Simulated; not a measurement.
# Se_N (0) in a 72-atom cell of GaN (P6_3mc)

How does the lattice of GaN (P6_3mc) respond to Se_N at charge 0, and which states lie at the filling edge? The model is a cell of 72 host atoms with 1 N taken out and 1 Se put in.

Calculated with an electronic-structure code; plane-wave PAW DFT, r2SCAN; relaxation and single points of a defect supercell.

## 1. The starting structure

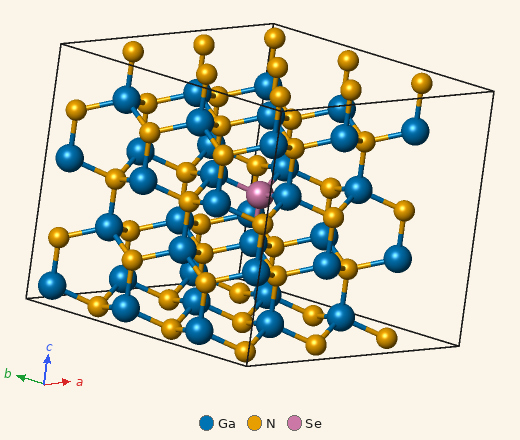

Start, viewed from a free direction; gallium blue, nitrogen orange, selenium pink. Some periodic images of atoms are drawn too.

The cell holds 72 atoms: 36 Ga, 35 N and 1 Se. Its edges and angles: a = 9.550 Å, b = 9.550 Å, c = 10.368 Å, α = 90.0°, β = 90.0°, γ = 120.0°. It derives from GaN (space group P6_3mc). Nearest the centre at fractional (0.556, 0.444, 0.438): Se35 at 0.00 Å, Ga26 at 1.95 Å, Ga58 at 1.95 Å, Ga34 at 1.95 Å, Ga33 at 1.95 Å, N28 at 3.18 Å, N32 at 3.18 Å, N60 at 3.18 Å.

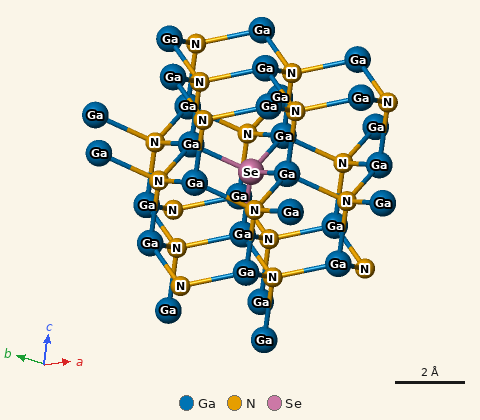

The atoms within 5 Å of the centre.

Coordinates:

```xyz
72
Lattice="9.5498 0.0000 0.0000 -4.7749 8.2704 0.0000 0.0000 0.0000 10.3677" Properties=species:S:1:pos:R:3 pbc="T T T"
Ga    1.5916    0.9189    2.5873
Ga    0.0000    1.8379    5.1792
N     1.5916    0.9189    4.5405
N     0.0000    1.8379    1.9486
Ga    1.5916    0.9189    7.7711
Ga    0.0000    1.8379   10.3630
N     1.5916    0.9189    9.7243
N     0.0000    1.8379    7.1324
Ga    0.0000    3.6757    2.5873
Ga   -1.5916    4.5947    5.1792
N     0.0000    3.6757    4.5405
N    -1.5916    4.5947    1.9486
Ga    0.0000    3.6757    7.7711
Ga   -1.5916    4.5947   10.3630
N     0.0000    3.6757    9.7243
N    -1.5916    4.5947    7.1324
Ga   -1.5916    6.4325    2.5873
Ga   -3.1833    7.3515    5.1792
N    -1.5916    6.4325    4.5405
N    -3.1833    7.3515    1.9486
Ga   -1.5916    6.4325    7.7711
Ga   -3.1833    7.3515   10.3630
N    -1.5916    6.4325    9.7243
N    -3.1833    7.3515    7.1324
Ga    4.7749    0.9189    2.5873
Ga    3.1833    1.8379    5.1792
N     4.7749    0.9189    4.5405
N     3.1833    1.8379    1.9486
Ga    4.7749    0.9189    7.7711
Ga    3.1833    1.8379   10.3630
N     4.7749    0.9189    9.7243
N     3.1833    1.8379    7.1324
Ga    3.1833    3.6757    2.5873
Ga    1.5916    4.5947    5.1792
Se    3.1833    3.6757    4.5405
N     1.5916    4.5947    1.9486
Ga    3.1833    3.6757    7.7711
Ga    1.5916    4.5947   10.3630
N     3.1833    3.6757    9.7243
N     1.5916    4.5947    7.1324
Ga    1.5916    6.4325    2.5873
Ga    0.0000    7.3515    5.1792
N     1.5916    6.4325    4.5405
N     0.0000    7.3515    1.9486
Ga    1.5916    6.4325    7.7711
Ga    0.0000    7.3515   10.3630
N     1.5916    6.4325    9.7243
N     0.0000    7.3515    7.1324
Ga    7.9582    0.9189    2.5873
Ga    6.3665    1.8379    5.1792
N     7.9582    0.9189    4.5405
N     6.3665    1.8379    1.9486
Ga    7.9582    0.9189    7.7711
Ga    6.3665    1.8379   10.3630
N     7.9582    0.9189    9.7243
N     6.3665    1.8379    7.1324
Ga    6.3665    3.6757    2.5873
Ga    4.7749    4.5947    5.1792
N     6.3665    3.6757    4.5405
N     4.7749    4.5947    1.9486
Ga    6.3665    3.6757    7.7711
Ga    4.7749    4.5947   10.3630
N     6.3665    3.6757    9.7243
N     4.7749    4.5947    7.1324
Ga    4.7749    6.4325    2.5873
Ga    3.1833    7.3515    5.1792
N     4.7749    6.4325    4.5405
N     3.1833    7.3515    1.9486
Ga    4.7749    6.4325    7.7711
Ga    3.1833    7.3515   10.3630
N     4.7749    6.4325    9.7243
N     3.1833    7.3515    7.1324
```

Screening for the image-charge correction: ε∞ = (5.83, 5.83, 6.02), ε0 = (10.10, 10.10, 11.19), computed on the host (DFPT, PBEsol, on the r2SCAN cell), and a cell off the functional's own equilibrium shifts the ionic part.

The cell's shortest repeat is 9.5 Å.

The total moment is held at 1 μB.

## 2. Relaxation, r2SCAN

Each atom starts 0.05 Å or so off its site in a random direction: a symmetric start keeps its symmetry, and would miss off-centre moves and Jahn–Teller distortions. Forces are taken at one point at (¼, ¼, ¼). The electron count is odd, so at least one spin is unpaired; this run locks the moment at 1 μB.

File q0_M1.relax/input.yaml:

```yaml
crystal:
  lattice:
    - [3.18327254, 0.0, 0.0]
    - [-1.59163627, 2.75679489, 0.0]
    - [0.0, 0.0, 5.18383161]
  atoms:
    - { symbol: Ga, position: [0.66666667, 0.33333333, 0.49910624] }
    - { symbol: Ga, position: [0.33333333, 0.66666667, 0.99910624] }
    - { symbol: "N", position: [0.66666667, 0.33333333, 0.87589376] }
    - { symbol: "N", position: [0.33333333, 0.66666667, 0.37589376] }
  supercell: [3, 3, 2]
  defects: [{ substitution: { at: 34, symbol: Se } }]
basis:
  ecutwfc: 500
  xc_grid: 2
hamiltonian:
  xc: r2scan
  pseudopotentials: { kind: paw, paw: { folder: soft_1 } }
kpoints:
  mp_grid: { grid: [1, 1, 1], shift: [0.25, 0.25, 0.25] }
magnetization:
  spin_polarized: true
  initial_magnetization: 1
  spin_locking: { lock_magnetization: hard }
scf:
  occupations: { method: fixed }
  max_iter: 100
output:
  forces: true
  charged_corrections: { epsilon: [5.83, 5.83, 6.02], static_epsilon: [10.1, 10.1, 11.19] }
relax:
  f_tol: 0.02
  max_steps: 80
  random_displacement: { amplitude: 0.05, seed: 8572 }
checkpoint:
  write: "../q0_M1.relax.run"
  compress: false
  write_wavefunctions: true
  write_every: 100000
```

Run with:

```console
$ dft run input.yaml --threads 8 --pin off --max-ram 15073MiB --backend cpu --events-out ev --progress --plain --runs-dir out
```

Numbers of over 12 decimals in the logs are rounded to 6 here.

Output:

```text
[... repeated set-up lines and file paths are left out, and long positions are rounded to six places ...]
Warning: This run holds its total moment fixed (magnetization.spin_locking.lock_magnetization: hard) and mixes its density by anderson or broyden (scf.mixing.algorithm, typed or taken by auto). [...]
Engine: dft, aarch64-unknown-linux-gnu
Pseudopotentials: kind: paw
Pseudopotential: Ga, paw, valence charge 13, recommended cutoff 500 eV (meta_gga), soft_1/Ga.paw
Pseudopotential: N, paw, valence charge 5, recommended cutoff 500 eV (meta_gga), soft_1/N.paw
Pseudopotential: Se, paw, valence charge 16, recommended cutoff 500 eV (meta_gga), soft_1/Se.paw
Functional definition: r2SCAN
  parameter k0 = 0.174
  parameter k1 = 0.065
  parameter a1 = 4.9479
  exchange = r2scan_x(k0 = k0, k1 = k1, a1 = a1)
  correlation = r2scan_c
Crystal: 72 atoms, lattice volume = 818.845 Å³
Basis set: ecut = 500 eV, 20899 PW (Γ), exchange–correlation on 144×144×160 points (8 copies of the dense FFT grid, shifted against one another)
Bands: 402, of which v1, the nominal top of the filled ones, is band 330 counted from 1 (329 counted from 0)
Symmetry: 1 space group operations
k-points: 1
Non-local potential: Ga, projectors of the file, l = 0: 2, l = 1: 2, l = 2: 3, l = 3: 1
Non-local potential: N, projectors of the file, l = 0: 2, l = 1: 2, l = 2: 1
Non-local potential: Se, projectors of the file, l = 0: 2, l = 1: 2, l = 2: 3, l = 3: 1
PAW form: soft (Blöchl's): semilocal exchange-correlation on the pseudo side does not see the compensation charge
PAW frozen core: Ga, regenerated for the run's functional (the file was generated under x = pbe(κ = 0.804, μ = 0.219515), c = pbe(β = 0.066725))
PAW frozen core: N, regenerated for the run's functional (the file was generated under x = pbe(κ = 0.804, μ = 0.219515), c = pbe(β = 0.066725))
PAW frozen core: Se, regenerated for the run's functional (the file was generated under x = pbe(κ = 0.804, μ = 0.219515), c = pbe(β = 0.066725))
PAW one-centre angular grid: Ga, 590 points (default); XC on 160 Gauss nodes
PAW one-centre angular grid: N, 302 points (default); XC on 160 Gauss nodes
PAW one-centre angular grid: Se, 590 points (default); XC on 160 Gauss nodes
Initial density: superposition of atomic densities (chi_scale 0.1, normalization cell, long waves kept (reshape's long-wave potential 0.14 eV rms))
Starting moments: Σ|m| = 1 μB on 72 of 72 sites
Initial wavefunctions: pseudopotential atomic-orbital guess
Functional: x = r2scan, c = r2scan; τ floored in thin density (d = 2e-4 eV/Å³)
SCF iter   1: F=—  HF=-155448.813511 eV  |F-HF|=—  |Δ(HF+E_count)|=         —  Δρ=5.80e-2 (↑5.64e-2 ↓5.80e-2)  dr2=8.77e1  dr2_τ=2.54e0  dr2_m=2.07e-2  M=1.000 μB ∫|m|=1.036 μB  β_m=1.20  ethr=3.10e-3  ⟨swp⟩=4.0  Hψ=2154  notcnv=0  defer=140
preconditioner: auto → Resta (q_TF=auto, 2.631 Å⁻¹)  ε∞=4.4  [insulator: Δε(μ)=0.746 eV  Ē_g=17.931 eV  n_scr=236 (ndim 8)  ℏωp=33.1 eV  f_vac=0.000  ε∞_Penn≈4.4]
spin=Collinear: Resta preconditioning applied to the charge; magnetization (m = ρ↑ − ρ↓) channel mixes plain (no charge-response kernel on spin).
SCF iter   2: F=—  HF=-155434.495749 eV  |F-HF|=—  |Δ(HF+E_count)|=    1.43e1  Δρ=3.66e-2 (↑3.66e-2 ↓3.61e-2)  dr2=3.11e1  dr2_τ=1.29e-1  dr2_m=6.69e-4  M=1.000 μB ∫|m|=1.093 μB  β_m=1.20  ethr=3.10e-3  ⟨swp⟩=2.0  Hψ=1506  notcnv=0  defer=134  κ⁻¹=1.0e0(r=1)
SCF iter   3: F=—  HF=-155432.034968 eV  |F-HF|=—  |Δ(HF+E_count)|=    2.46e0  Δρ=1.69e-2 (↑1.66e-2 ↓1.69e-2)  dr2=5.02e0  dr2_τ=2.91e-2  dr2_m=9.48e-4  M=1.000 μB ∫|m|=1.121 μB  β_m=1.20  ethr=3.10e-3  ⟨swp⟩=3.0  Hψ=2200  notcnv=0  defer=134  κ⁻¹=7.5e-2(r=2)
SCF iter   4: F=—  HF=-155432.007124 eV  |F-HF|=—  |Δ(HF+E_count)|=   2.78e-2  Δρ=9.41e-3 (↑9.41e-3 ↓9.25e-3)  dr2=1.59e0  dr2_τ=1.51e-2  dr2_m=2.43e-4  M=1.000 μB ∫|m|=1.115 μB  β_m=1.20  ethr=7.62e-4  ⟨swp⟩=2.0  Hψ=687  notcnv=0  defer=134  κ⁻¹=9.9e-3(r=3)
SCF iter   5: F=—  HF=-155431.915439 eV  |F-HF|=—  |Δ(HF+E_count)|=   9.17e-2  Δρ=2.32e-3 (↑2.32e-3 ↓1.98e-3)  dr2=7.73e-2  dr2_τ=4.52e-4  dr2_m=4.63e-4  M=1.000 μB ∫|m|=1.109 μB  β_m=1.20  ethr=2.41e-4  ⟨swp⟩=2.0  Hψ=886  notcnv=0  defer=137  κ⁻¹=1.5e-4(r=4)
SCF iter   6: F=—  HF=-155431.952561 eV  |F-HF|=—  |Δ(HF+E_count)|=   3.71e-2  Δρ=1.77e-3 (↑1.48e-3 ↓1.77e-3)  dr2=3.48e-2  dr2_τ=2.19e-4  dr2_m=3.01e-4  M=1.000 μB ∫|m|=1.119 μB  β_m=1.20  ethr=1.17e-5  ⟨swp⟩=2.5  Hψ=1436  notcnv=0  defer=141  κ⁻¹=1.5e-4(r=5)
SCF iter   7: F=—  HF=-155431.977599 eV  |F-HF|=—  |Δ(HF+E_count)|=   2.50e-2  Δρ=3.67e-4 (↑3.67e-4 ↓3.12e-4)  dr2=2.01e-3  dr2_τ=2.34e-5  dr2_m=2.32e-5  M=1.000 μB ∫|m|=1.119 μB  β_m=1.20  ethr=5.28e-6  ⟨swp⟩=2.0  Hψ=1334  notcnv=0  defer=141  κ⁻¹=1.5e-5(r=6)
SCF iter   8: F=—  HF=-155431.978021 eV  |F-HF|=—  |Δ(HF+E_count)|=   4.21e-4  Δρ=1.79e-4 (↑1.79e-4 ↓1.73e-4)  dr2=5.16e-4  dr2_τ=7.05e-6  dr2_m=2.05e-6  M=1.000 μB ∫|m|=1.113 μB  β_m=1.20  ethr=3.05e-7  ⟨swp⟩=2.0  Hψ=1403  notcnv=0  defer=141  κ⁻¹=5.0e-6(r=7)
SCF iter   9: F=—  HF=-155431.978711 eV  |F-HF|=—  |Δ(HF+E_count)|=   6.91e-4  Δρ=8.16e-5 (↑7.66e-5 ↓8.16e-5)  dr2=7.91e-5  dr2_τ=9.53e-7  dr2_m=7.49e-7  M=1.000 μB ∫|m|=1.114 μB  β_m=1.20  ethr=7.84e-8  ⟨swp⟩=2.0  Hψ=1335  notcnv=0  defer=141  κ⁻¹=9.1e-7(r=8)
SCF iter  10: F=—  HF=-155431.978998 eV  |F-HF|=—  |Δ(HF+E_count)|=   2.87e-4  Δρ=4.28e-5 (↑4.28e-5 ↓3.96e-5)  dr2=2.23e-5  dr2_τ=2.13e-7  dr2_m=1.24e-7  M=1.000 μB ∫|m|=1.115 μB  β_m=1.20  ethr=1.20e-8  ⟨swp⟩=2.0  Hψ=1335  notcnv=0  defer=141  κ⁻¹=4.6e-7(r=8)
SCF iter  11: F=-155431.979055 eV  HF=-155431.979049 eV  |F-HF|=6.67e-6  |Δ(HF+E_count)|=   5.05e-5  Δρ=2.40e-5 (↑2.28e-5 ↓2.40e-5)  dr2=8.30e-6  dr2_τ=6.13e-8  dr2_m=2.49e-8  M=1.000 μB ∫|m|=1.115 μB  ethr=1.52e-9  ⟨swp⟩=3.0  Hψ=2130  notcnv=0
SCF 1 converged in 11 iterations: F = -155431.979055 eV  dr2 = 8.30e-6
  greatest PAW one-centre occupation: 1.000 electrons in one spin orbital (limit 2), on the Se atom at site 34 (counted from 0), in its partial waves of l = 2
relax step   1: F+E_penalty+E_count = -155431.97905526 eV  Δ(F+E_penalty+E_count) = +0.000e0 eV  max|allowed force component| = 1.354e1 eV/Å  Δτ_max = 0.0000 Å  (11 SCF iters, dr2 threshold 1.00e-5 eV, accepted)
[... the SCF cycles and remarks between the steps are left out from here to the last step ...]
relax step   2: F+E_penalty+E_count = -155438.17541092 eV  Δ(F+E_penalty+E_count) = -6.196e0 eV  max|allowed force component| = 4.379e0 eV/Å  Δτ_max = 0.1978 Å  (8 SCF iters, dr2 threshold 1.00e-4 eV, accepted)
relax step   3: F+E_penalty+E_count = -155440.34736948 eV  Δ(F+E_penalty+E_count) = -2.172e0 eV  max|allowed force component| = 9.904e-1 eV/Å  Δτ_max = 0.2000 Å  (8 SCF iters, dr2 threshold 1.00e-4 eV, accepted)
relax step   4: F+E_penalty+E_count = -155440.45710076 eV  Δ(F+E_penalty+E_count) = -1.097e-1 eV  max|allowed force component| = 1.953e-1 eV/Å  Δτ_max = 0.0551 Å  (7 SCF iters, dr2 threshold 6.13e-5 eV, accepted)
relax step   5: F+E_penalty+E_count = -155440.45942924 eV  Δ(F+E_penalty+E_count) = -2.328e-3 eV  max|allowed force component| = 2.380e-2 eV/Å  Δτ_max = 0.0071 Å  (6 SCF iters, dr2 threshold 2.38e-6 eV, accepted)
SCF iter   1: F=—  HF=-155440.458490 eV  |F-HF|=—  |Δ(HF+E_count)|=         —  Δρ=2.22e-4 (↑2.11e-4 ↓2.22e-4)  dr2=5.62e-4  dr2_τ=3.58e-4  dr2_m=9.63e-7  M=1.000 μB ∫|m|=1.119 μB  β_m=1.20  ethr=1.05e-6  ⟨swp⟩=4.0  Hψ=1817  notcnv=0  defer=141
SCF iter   2: F=—  HF=-155440.458945 eV  |F-HF|=—  |Δ(HF+E_count)|=   4.55e-4  Δρ=1.54e-4 (↑1.54e-4 ↓1.52e-4)  dr2=2.55e-4  dr2_τ=5.34e-7  dr2_m=5.24e-8  M=1.000 μB ∫|m|=1.119 μB  β_m=1.20  ethr=8.52e-8  ⟨swp⟩=2.0  Hψ=1529  notcnv=0  defer=139  κ⁻¹=1.0e0(r=1)
SCF iter   3: F=—  HF=-155440.458910 eV  |F-HF|=—  |Δ(HF+E_count)|=   3.52e-5  Δρ=7.94e-5 (↑7.71e-5 ↓7.94e-5)  dr2=6.98e-5  dr2_τ=2.59e-7  dr2_m=2.98e-8  M=1.000 μB ∫|m|=1.119 μB  β_m=1.20  ethr=3.87e-8  ⟨swp⟩=2.0  Hψ=1057  notcnv=0  defer=134  κ⁻¹=1.2e-1(r=2)
SCF iter   4: F=—  HF=-155440.459429 eV  |F-HF|=—  |Δ(HF+E_count)|=   5.19e-4  Δρ=1.56e-5 (↑1.56e-5 ↓1.56e-5)  dr2=6.56e-6  dr2_τ=2.95e-8  dr2_m=1.30e-8  M=1.000 μB ∫|m|=1.119 μB  β_m=1.20  ethr=1.06e-8  ⟨swp⟩=2.0  Hψ=1329  notcnv=0  defer=134  κ⁻¹=2.6e-3(r=3)
SCF iter   5: F=—  HF=-155440.459432 eV  |F-HF|=—  |Δ(HF+E_count)|=   3.53e-6  Δρ=9.47e-6 (↑9.47e-6 ↓9.18e-6)  dr2=2.25e-6  dr2_τ=7.63e-9  dr2_m=1.55e-8  M=1.000 μB ∫|m|=1.119 μB  β_m=1.20  ethr=9.95e-10  ⟨swp⟩=2.0  Hψ=1323  notcnv=0  defer=134  κ⁻¹=1.1e-3(r=4)
SCF iter   6: F=—  HF=-155440.459433 eV  |F-HF|=—  |Δ(HF+E_count)|=   9.20e-7  Δρ=4.40e-6 (↑4.01e-6 ↓4.40e-6)  dr2=4.57e-7  dr2_τ=2.48e-9  dr2_m=5.42e-9  M=1.000 μB ∫|m|=1.119 μB  β_m=1.20  ethr=3.42e-10  ⟨swp⟩=2.0  Hψ=1249  notcnv=0  defer=134  κ⁻¹=5.0e-4(r=5)
SCF iter   7: F=—  HF=-155440.459433 eV  |F-HF|=—  |Δ(HF+E_count)|=   5.06e-8  Δρ=1.14e-6 (↑1.14e-6 ↓1.13e-6)  dr2=3.54e-8  dr2_τ=1.97e-10  dr2_m=7.90e-10  M=1.000 μB ∫|m|=1.119 μB  β_m=1.20  ethr=1.52e-11  ⟨swp⟩=2.0  Hψ=2141  notcnv=0  κ⁻¹=8.7e-5(r=6)
SCF iter   8: F=-155440.459433 eV  HF=-155440.459433 eV  |F-HF|=4.10e-8  |Δ(HF+E_count)|=   3.21e-8  Δρ=8.00e-7 (↑8.00e-7 ↓7.85e-7)  dr2=1.57e-8  dr2_τ=7.53e-11  dr2_m=2.33e-11  M=1.000 μB ∫|m|=1.119 μB  ethr=5.38e-12  ⟨swp⟩=3.0  Hψ=2109  notcnv=0
SCF 6 converged in 8 iterations: F = -155440.459433 eV  dr2 = 1.57e-8
relax step   6: F+E_penalty+E_count = -155440.45943303 eV  Δ(F+E_penalty+E_count) = -3.795e-6 eV  max|allowed force component| = 1.808e-2 eV/Å  Δτ_max = 0.0052 Å  (8 SCF iters, accepted)
NSCF: frozen V_eff on 1 k-points
the band table was solved once a step of the walk had ended and its energy, with any forces and stress, was formed, with the checks that follow a solve (3027 applications of the Hamiltonian). They found nothing against the state; [...]
iter 1 solved again at ethr=2.38e-12 eV; its pass at ethr=3.10e-3 eV (dr2=1.57e-8 eV) is discarded
SCF iter   1: F=—  HF=-155440.459433 eV  |F-HF|=—  |Δ(HF+E_count)|=         —  Δρ=8.00e-7 (↑8.00e-7 ↓7.85e-7)  dr2=1.57e-8  dr2_τ=7.52e-11  dr2_m=2.33e-11  M=1.000 μB ∫|m|=1.119 μB  β_m=1.20  ethr=2.38e-12  ⟨swp⟩=2.0  Hψ=2805  notcnv=0
SCF iter   2: F=-155440.459433 eV  HF=-155440.459433 eV  |F-HF|=2.32e-8  |Δ(HF+E_count)|=   2.28e-8  Δρ=6.41e-7 (↑6.36e-7 ↓6.41e-7)  dr2=9.46e-9  dr2_τ=4.31e-11  dr2_m=1.07e-12  M=1.000 μB ∫|m|=1.119 μB  ethr=2.38e-12  ⟨swp⟩=2.0  Hψ=1471  notcnv=0
SCF 7 converged in 2 iterations: F = -155440.459433 eV  dr2 = 9.46e-9
NSCF: frozen V_eff on 1 k-points
the band table was solved once a step of the walk had ended and its energy, with any forces and stress, was formed, with the checks that follow a solve (2240 applications of the Hamiltonian). They found nothing against the state; [...]
SCF converged after 2 iterations
Stability not checked: this state was not tested for a lower state beside it, because the mixer in use, unlike msr1, does not test its closes by its own steps (another_mixer; see scf.mixing.algorithm and scf.lower_state_search)
Magnetization: 1.0000 μB (330.0000 up, 329.0000 down)
Absolute magnetization: 1.0850 μB (∫|ρ↑−ρ↓|, with the PAW one-centre terms)
Spin contamination: 0.0005 ħ² per cell (⟨S²⟩ above its minimum at these occupations)
Per-site moments (μB) at R_I (Å): [(0.00224151, 0.799737), (0.00280561, 0.799549), (0.014020, 0.785010), [... 69 left out ...]
Free energy (F): -155440.459433 eV
Harris-Foulkes:  -155440.459433 eV  (|F-HF|=2.32e-8)
Internal energy: -155440.459433 eV  (E = F + TS)
E sigma→0 (E₀):  -155440.459433 eV
Fermi energy:    13.484922 (↑ 13.484922, ↓ 9.436424) eV
--- Per-component energies (eV) ---
  E_band       = -767.019243
  E_kinetic    = 8668.966276
  E_local      = -52858.510094  (includes V_loc(G=0)·N_el)
  E_nonlocal   = -2300.880530
  E_hartree    = 33480.450325
  E_xc         = -4207.173530
  E_vxc        = -5075.090532  (∫ρ·V_xc dr)
  E_paw        = -79094.317748  (= ΣΔE_a)
  E_vpaw       = -16438.107964  (= ΣTr[D̂ρ^β])
  E_aug_tail   = 0.000940  (compensation charges beyond the density's cutoff)
  E_vtau       = 275.701972  (kinetic-family band-sum trace: ∫τ·v_τ [+ j·A + Jᵃ·Aᵃ] dr)
  E_ewald      = -59102.685193
  E_core_change = -26.309880  (= ΣΔE_core)
  E_smearing   = -0.000000  (= −TS)
  E_closure    = -0.000000  (closes the sum)
  Σ components = -155440.459433   (vs F -155440.459433, Δ=0.00e0)
--- Forces (eV/Å), atoms counted from 1 ---
  atom   1  Ga     0.00468947     0.00026757     0.00244923
  atom   2  Ga     0.00246670     0.00210672     0.00530927
  [... 23 atoms left out ...]
  atom  26  Ga    -0.00867818     0.01306998     0.00852527
  [... 1 atom left out ...]
  atom  28  N     -0.00822589    -0.00376800    -0.00807179
  [... 3 atoms left out ...]
  atom  32  N     -0.00448625    -0.01417108     0.01091887
  atom  33  Ga    -0.00145250    -0.00113456     0.01010592
  atom  34  Ga     0.01079084    -0.01145374     0.00796544
  atom  35  Se     0.01171916     0.00021851    -0.01801171
  atom  36  N      0.00100484    -0.00625126    -0.00501973
  [... 21 atoms left out ...]
  atom  58  Ga    -0.01200008    -0.00032036     0.00809868
  [... 1 atom left out ...]
  atom  60  N      0.00532155     0.00654482    -0.00438468
  [... 3 atoms left out ...]
  atom  64  N      0.00775127     0.00808025    -0.00109543
  [... 8 atoms left out ...]
  max |Σ_I F_I| component: 6.80e-3 eV/Å
--- Band table (eV) ---
  k-point 0 ↑: bands = ["-37.9295", "-37.9283", "-37.9223", "-37.9169", [... 394 left out ...] "18.8581", "18.9841", "19.0507", "19.1649"]
  k-point 0 ↓: bands = ["-37.9285", "-37.9272", "-37.9217", "-37.9160", [... 394 left out ...] "18.8984", "19.0236", "19.0834", "19.2019"]
--- Relaxed structure (6 steps of the walk, 6 accepted, 0 SCFs on fresh bases) ---
  F+E_penalty+E_count = -155440.45943303 eV   max|allowed force component| = 1.808e-2 eV/Å
  atoms:
    - { symbol: Ga, position: [0.222144, 0.110225, 0.248185] }
    - { symbol: Ga, position: [0.110169, 0.221646, 0.500190] }
    [... 23 atoms left out ...]
    - { symbol: Ga, position: [0.425031, 0.183752, 0.512109] }
    [... 1 atom left out ...]
    - { symbol: N, position: [0.441668, 0.216223, 0.180744] }
    [... 3 atoms left out ...]
    - { symbol: N, position: [0.442182, 0.217599, 0.694653] }
    - { symbol: Ga, position: [0.555825, 0.444102, 0.209213] }
    - { symbol: Ga, position: [0.424770, 0.574827, 0.512080] }
    - { symbol: Se, position: [0.555847, 0.444604, 0.434300] }
    - { symbol: N, position: [0.441887, 0.558196, 0.180775] }
    [... 21 atoms left out ...]
    - { symbol: Ga, position: [0.816822, 0.575036, 0.512222] }
    [... 1 atom left out ...]
    - { symbol: N, position: [0.783718, 0.558281, 0.180558] }
    [... 3 atoms left out ...]
    - { symbol: N, position: [0.782200, 0.557550, 0.694634] }
    [... 8 atoms left out ...]
```

The job ended after 4 min (8 threads of Arm Neoverse V2, shared host; peak memory 5.1 GiB; 29 min of CPU time).

[end of part 1 of 2]

[Logs are printed without paths, hosts, clocks, repeated set-up lines and the standing remarks that a program may print on its own settings, such as how far it seeks lower states.]

[Hosts, paths, dates, database ids (printed as entryN), source tags and the programs' standing remarks are cut or masked in the printed files.]

[A defect's name tells the site on which it was built; relaxed atoms can leave that site.]

[For some hosts the program warned that the k-mesh of the response run may be too coarse for force constants and the static dielectric constant; such warnings are not shown here.]
